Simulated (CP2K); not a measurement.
**CSeO (carbonyl selenide): BLYP-D3(BJ)/DZVP-MOLOPT-SR-GTH (core potential)**

What is the vertical singlet–triplet gap of CSeO (carbonyl selenide) at BLYP-D3(BJ)/DZVP-MOLOPT-SR-GTH (core potential)? 

The results are computed with CP2K 2026.2.

1 further run of the same task is left out (set aside as unsound or not needed).

**What was measured.**

From NIST CCCBDB, for the gas: dipole moment 0.75 D.

How close the calculation comes is told below.

### Step 1. Starting point

CSeO: 3 atoms, total charge 0, spin state singlet. As SMILES, `O=C=[Se]`. The shape is that of a PBE0-D4/def2-TZVP optimisation.

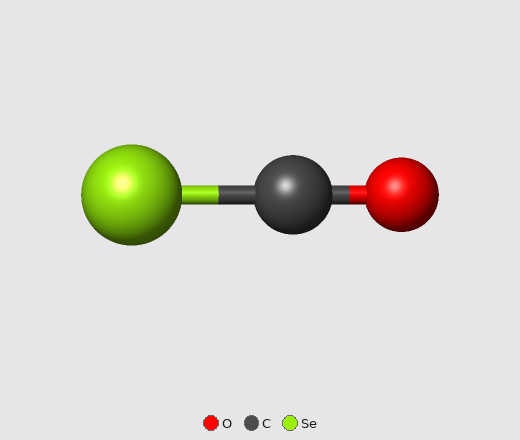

The structure, seen from a chosen angle (oxygen red, carbon dark grey, selenium green).

### Step 2. The energy at BLYP-D3(BJ)/DZVP-MOLOPT-SR-GTH (core potential)

The input, molecule.inp:

```
&GLOBAL
   PROJECT molecule
   RUN_TYPE ENERGY
   PRINT_LEVEL MEDIUM
&END GLOBAL
&FORCE_EVAL
   METHOD QUICKSTEP
   &DFT
      BASIS_SET_FILE_NAME BASIS_MOLOPT
      POTENTIAL_FILE_NAME GTH_POTENTIALS
      &QS
         METHOD GPW
         EPS_DEFAULT 1.0E-10
      &END QS
      &MGRID
         CUTOFF 400
         REL_CUTOFF 50
         NGRIDS 4
      &END MGRID
      &POISSON
         PERIODIC NONE
         POISSON_SOLVER MULTIPOLE
      &END POISSON
      &SCF
         SCF_GUESS ATOMIC
         EPS_SCF 1.0E-06
         MAX_SCF 150
         ADDED_MOS 3
         &DIAGONALIZATION
            ALGORITHM STANDARD
         &END DIAGONALIZATION
         &MIXING
            METHOD DIRECT_P_MIXING
            ALPHA 0.4
         &END MIXING
      &END SCF
      &XC
         &XC_FUNCTIONAL BLYP
         &END XC_FUNCTIONAL
         &VDW_POTENTIAL
            POTENTIAL_TYPE PAIR_POTENTIAL
            &PAIR_POTENTIAL
               TYPE DFTD3(BJ)
               PARAMETER_FILE_NAME dftd3.dat
               REFERENCE_FUNCTIONAL BLYP
               R_CUTOFF 15
            &END PAIR_POTENTIAL
         &END VDW_POTENTIAL
      &END XC
      &PRINT
         &MOMENTS
            PERIODIC F
            REFERENCE COM
            MAX_MOMENT 1
         &END MOMENTS
         &MO ON
            ENERGIES T
            OCCUPATION_NUMBERS T
            NDIGITS 6
            &EACH
               QS_SCF 0
            &END EACH
            ADD_LAST NUMERIC
         &END MO
         &HIRSHFELD OFF
         &END HIRSHFELD
      &END PRINT
   &END DFT
   &SUBSYS
      &CELL
         ABC 8.8 9.1 7.7
         PERIODIC NONE
      &END CELL
      &COORD
         SCALED T
         O    0.40033807   0.61694011   0.45186558
         C    0.48054716   0.52282582   0.49060455
         Se   0.59966193   0.38305989   0.54813442
      &END COORD
      &KIND O
         BASIS_SET DZVP-MOLOPT-SR-GTH-q6
         POTENTIAL GTH-BLYP-q6
      &END KIND
      &KIND C
         BASIS_SET DZVP-MOLOPT-SR-GTH-q4
         POTENTIAL GTH-BLYP-q4
      &END KIND
      &KIND Se
         BASIS_SET DZVP-MOLOPT-SR-GTH-q6
         POTENTIAL GTH-BLYP-q6
      &END KIND
   &END SUBSYS
&END FORCE_EVAL
```

Run with:

```sh
$ OMP_NUM_THREADS=1 cp2k.psmp -i molecule.inp > molecule.out 2>&1
```

The log of the run (excerpt; [...] marks lines left out):

```text
CP2K| version string:                                       CP2K version 2026.2
[...]
 GLOBAL| Method name                                                        CP2K
[...]
 GLOBAL| Run type                                                         ENERGY
[...]
 DFT| Spin restricted Kohn-Sham (RKS) calculation                            RKS
 DFT| Multiplicity                                                             1
[...]
 DFT| Charge                                                                   0
[...]
 FUNCTIONAL| BECKE88:
 FUNCTIONAL| LYP:
[...]
 QS| Method:                                                                 GPW
[...]
 QS| Density cutoff [a.u.]:                                                200.0
[...]
 QS| Relative density cutoff [a.u.]:                                        25.0
[...]
                             - Atoms:                                          3
[...]
                             - Spherical basis functions:                     39
[...]
 Number of electrons:                                                         16
[...]
     1 P_Mix/Diag. 0.40E+00    0.5     0.91028491       -30.8880531908 -3.09E+01
[...]
    15 DIIS/Diag.  0.60E-06    0.6     0.00000046       -31.0538578088 -3.01E-11
  *** SCF run converged in    15 steps ***
[...]
  Overlap energy of the core charge distribution:               0.00000306309869
  Self energy of the core charge distribution:                -74.98323089126558
  Core Hamiltonian energy:                                     20.40854943017307
  Hartree energy:                                              30.65997545970552
  Exchange-correlation energy:                                 -7.13509349078795
  Dispersion energy:                                           -0.00406137974331
  Total energy:                                               -31.05385780881956
[...]
                     Mulliken Population Analysis
 #  Atom  Element  Kind  Atomic population                           Net charge
       1     O        1          6.218048                             -0.218048
       2     C        2          3.715201                              0.284799
       3     Se       3          6.066751                             -0.066751
 # Total charge                             16.000000                  0.000000
[...]
  Dipole moment [Debye]
    X=  0.6219465E+00 Y= -0.7557373E+00 Z=  0.2632025E+00  Total=      1.0135245
 ENERGY| Total FORCE_EVAL ( QS ) energy [hartree]            -31.053857808819558
[...]
```

Run time: 9.6 s. Hardware: 1 thread of Arm Neoverse V1, shared host; peak memory 0.58 GiB.

### Step 3. The triplet at the same level

The input, calc.inp:

```
&GLOBAL
 PROJECT_NAME calc
 RUN_TYPE ENERGY
 PRINT_LEVEL MEDIUM
&END GLOBAL
&FORCE_EVAL
 METHOD QUICKSTEP
 &DFT
  BASIS_SET_FILE_NAME BASIS_MOLOPT
  POTENTIAL_FILE_NAME GTH_POTENTIALS
  MULTIPLICITY 3
  SPIN_POLARIZED T
  ! Quickstep
  &QS
   METHOD GPW
   EPS_DEFAULT 1.0E-10
  &END QS
  ! real-space grids
  &MGRID
   CUTOFF 400
   REL_CUTOFF 50
   NGRIDS 4
  &END MGRID
  ! cluster boundary conditions
  &POISSON
   PERIODIC NONE
   POISSON_SOLVER MULTIPOLE
  &END POISSON
  ! SCF settings
  &SCF
   SCF_GUESS ATOMIC
   EPS_SCF 1.0E-06
   MAX_SCF 50
   &OT
    MINIMIZER DIIS
    PRECONDITIONER FULL_ALL
   &END OT
   &OUTER_SCF
    EPS_SCF 1.0E-06
    MAX_SCF 10
   &END OUTER_SCF
  &END SCF
  &XC
   &XC_FUNCTIONAL BLYP
   &END XC_FUNCTIONAL
   &VDW_POTENTIAL
    POTENTIAL_TYPE PAIR_POTENTIAL
    &PAIR_POTENTIAL
     TYPE DFTD3(BJ)
     PARAMETER_FILE_NAME dftd3.dat
     REFERENCE_FUNCTIONAL BLYP
     R_CUTOFF 15
    &END PAIR_POTENTIAL
   &END VDW_POTENTIAL
  &END XC
  &PRINT
   &MOMENTS
    PERIODIC F
    REFERENCE COM
    MAX_MOMENT 1
   &END MOMENTS
   &MO_CUBES
    NLUMO 3
    NHOMO -1
    WRITE_CUBE F
   &END MO_CUBES
   &HIRSHFELD OFF
   &END HIRSHFELD
  &END PRINT
 &END DFT
 ! atoms, cell and kinds
 &SUBSYS
  ! vacuum box
  &CELL
   ABC 8.8 9.1 7.7
   PERIODIC NONE
  &END CELL
  &COORD
   SCALED T
   O    0.40033807   0.61694011   0.45186558
   C    0.48054716   0.52282582   0.49060455
   Se   0.59966193   0.38305989   0.54813442
  &END COORD
  &KIND O
   BASIS_SET DZVP-MOLOPT-SR-GTH-q6
   POTENTIAL GTH-BLYP-q6
  &END KIND
  &KIND C
   BASIS_SET DZVP-MOLOPT-SR-GTH-q4
   POTENTIAL GTH-BLYP-q4
  &END KIND
  &KIND Se
   BASIS_SET DZVP-MOLOPT-SR-GTH-q6
   POTENTIAL GTH-BLYP-q6
  &END KIND
 &END SUBSYS
&END FORCE_EVAL
```

Run with:

```sh
$ OMP_NUM_THREADS=1 cp2k.psmp calc.inp > calc.out
```

The log of the run (excerpt; [...] marks lines left out):

```text
CP2K| version string:                                       CP2K version 2026.2
[...]
 GLOBAL| Method name                                                        CP2K
[...]
 GLOBAL| Run type                                                         ENERGY
[...]
 DFT| Spin unrestricted (spin-polarized) Kohn-Sham calculation               UKS
 DFT| Multiplicity                                                             3
[...]
 DFT| Charge                                                                   0
[...]
 FUNCTIONAL| BECKE88:
 FUNCTIONAL| LYP:
[...]
 QS| Method:                                                                 GPW
[...]
 QS| Density cutoff [a.u.]:                                                200.0
[...]
 QS| Relative density cutoff [a.u.]:                                        25.0
[...]
                             - Atoms:                                          3
[...]
                             - Spherical basis functions:                     39
[...]
 Number of electrons:                                                          9
[...]
     1 OT DIIS     0.15E+00    1.1     0.14656325       -29.2464885719 -2.92E+01
[...]
    37 OT DIIS     0.15E+00    1.1     0.00000087       -30.8872164564 -3.18E-10
  *** SCF run converged in    37 steps ***
[...]
  Overlap energy of the core charge distribution:               0.00000306309869
  Self energy of the core charge distribution:                -74.98323089126558
  Core Hamiltonian energy:                                     20.74778753560611
  Hartree energy:                                              30.55474322462668
  Exchange-correlation energy:                                 -7.20245800869249
  Dispersion energy:                                           -0.00406137974331
  Total energy:                                               -30.88721645636990
[...]
                     Mulliken Population Analysis
 #  Atom  Element  Kind  Atomic population (alpha,beta) Net charge  Spin moment
       1     O        1         3.318185     2.945732    -0.263917     0.372453
       2     C        2         2.235817     1.568068     0.196115     0.667749
       3     Se       3         3.445998     2.486200     0.067802     0.959798
 # Total charge and spin        9.000000     7.000000     0.000000     2.000000
[...]
 HOMO - LUMO gap [eV] :    0.588902
 ENERGY| Total FORCE_EVAL ( QS ) energy [hartree]            -30.887216456369895
[...]
```

It took 45 s on 1 thread of Arm Neoverse V1, shared host; peak memory 0.73 GiB.

### Step 4. Results

Level: BLYP-D3(BJ)/DZVP-MOLOPT-SR-GTH (core potential).

```
                                        quantity          value
                           singlet: total energy   -31.05386 Eh
                          singlet: dipole moment         1.01 D
                            singlet: HOMO energy       -6.55 eV
                            singlet: LUMO energy       -1.55 eV
                          singlet: HOMO–LUMO gap        5.01 eV
                      singlet: dispersion energy  -10.66 kJ/mol
                           triplet: total energy   -30.88722 Eh
                          triplet: dipole moment         2.27 D
     triplet: HOMO energy (highest over α and β)       -1.87 eV
                      triplet: dispersion energy  -10.66 kJ/mol
                                   triplet: ⟨S²⟩          2.005
vertical energy of the triplet above the singlet       4.535 eV
```

**Reading.** At this shape the triplet lies 4.53 eV (438 kJ/mol) above the singlet. At BLYP-D3(BJ)/DZVP-MOLOPT-SR-GTH: Experiment gives 0.75 D for the dipole moment (NIST CCCBDB), so the computed value is 0.26 D (35 %) too high.
